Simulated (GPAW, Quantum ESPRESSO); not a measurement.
# X-ray absorption near the Mo L₃ edge of MoS₂, by direction of the field

MoS₂ (space group P6₃/mmc, No. 194), with a = 3.169 Å and c = 12.324 Å. Nearest to the absorbing atom are six S at 2.41 Å. The Mo L₃ edge was computed with LDA in GPAW, from dipole transitions into the empty bands. One of the 24 atoms of the repeated cell carries a full core hole. Each line is drawn as a Gaussian of 1.78 eV full width that widens to 3.5 eV at 25 eV.

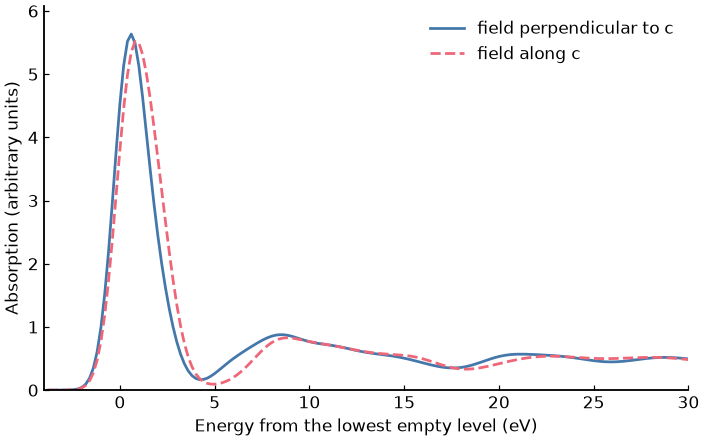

The highest maximum belongs to the field perpendicular to c, at 0.6 eV; the curve for the field along c peaks at 0.9 eV with 98 % of that height. The curves are means over the equivalent atoms of the cell. The L₂ edge, which follows at higher energy, isn't included. The cell is small for a core hole: its images are 6.3 Å away.

Run times and hardware (LDA, MoS2), all on 4 MPI ranks of Arm Neoverse V1, shared host:

| program | run | atoms | k-mesh | cutoff | spectrum's k-mesh | empty bands | core hole | wall time |
| --- | --- | --- | --- | --- | --- | --- | --- | --- |
| Quantum ESPRESSO's pw.x | SCF | 6 | 10×10×3 | 51 Ry | – | – | – | 26 s |
| GPAW | core-level spectrum | 24 | 4×4×2 | 500 eV | 4×4×2 | 297 | FCH | – |

[This study's Quantum ESPRESSO runs used version 7.5.]
